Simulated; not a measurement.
# X-ray emission from the valence band of GaS

GaS, hexagonal, space group P6₃/mmc (No. 194); a = 3.585 Å and c = 15.500 Å. Computed with PBEsol (a plane-wave cutoff of 420 eV and 12 × 12 × 2 k-points); the density of states was taken on 12 × 12 × 4 k-points. Each emission line was made from the density of states around the emitting atom, broadened by 0.8 eV (Gaussian, full width) and by the core hole's lifetime, without transition matrix elements; energies count from the valence-band top, not from the core level.

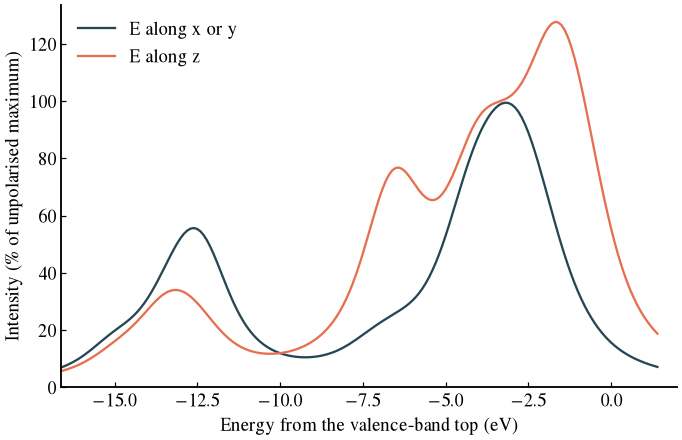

Peaks of over 60 % of a curve's maximum lie at −3.2 eV with E along x or y; −6.4 and −1.7 eV with E along z. The Ga K-beta valence line shows p states of Ga, and light polarised along an axis picks the p orbitals that point along it. The difference between the curves is the anisotropy of these orbitals in the crystal.

Cost of the run (SCF and DOS, PBEsol, GaS, 8 atoms, k-mesh 12×12×2, cutoff 420 eV, dense mesh 12×12×4): 9.9 s of wall time on 4 threads of Arm Neoverse V2, shared host.
